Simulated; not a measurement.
# Density of states and valence spectrum of YSe

YSe, cubic, space group Fm3̄m (No. 225), with a = 5.703 Å. An LDA calculation by the program (a plane-wave cutoff of 420 eV and 8 × 8 × 8 k-points); the density of states was taken on 12 × 12 × 12 k-points. Each shell's density of states is weighted with its atomic cross section and its angular factor (unpolarised light, analyser at 60°) and broadened (Gaussian of 0.45 eV, Lorentzian of 0.2 eV growing by 0.03 eV per eV of depth).

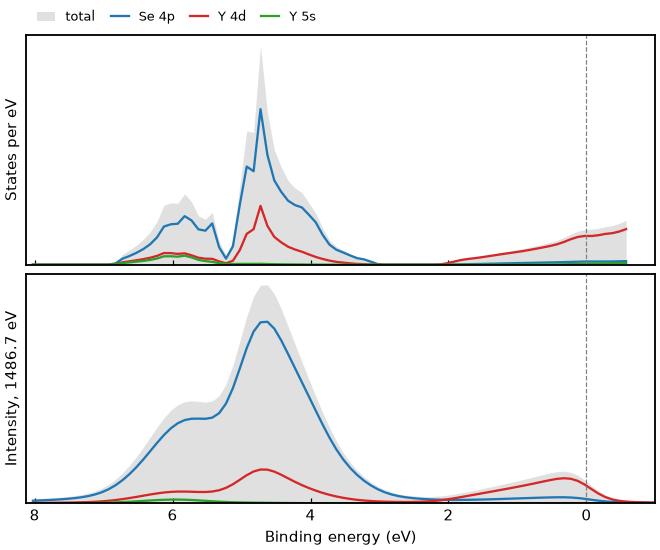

Of the filled states in the plot 62 % are Se 4p, but they give 76 % of the intensity that these states yield at 1486.7 eV, since their cross section per electron is the larger one. In the plot the spectrum peaks at 0.3 eV (Y 4d, 76 %) and 4.6 eV (Se 4p, 83 %). Other strong lines lie outside the plot: Se 4s at 14.4 eV and Y 4p at 23.5 eV.

Measured spectra hold satellites and a background too, and their peaks are shifted by self-energy effects.

Cost of the run (SCF and DOS, LDA, YSe, 2 atoms, k-mesh 8×8×8, cutoff 420 eV, dense mesh 12×12×12): 0.76 s of wall time on 8 threads of Arm Neoverse V2, shared host.
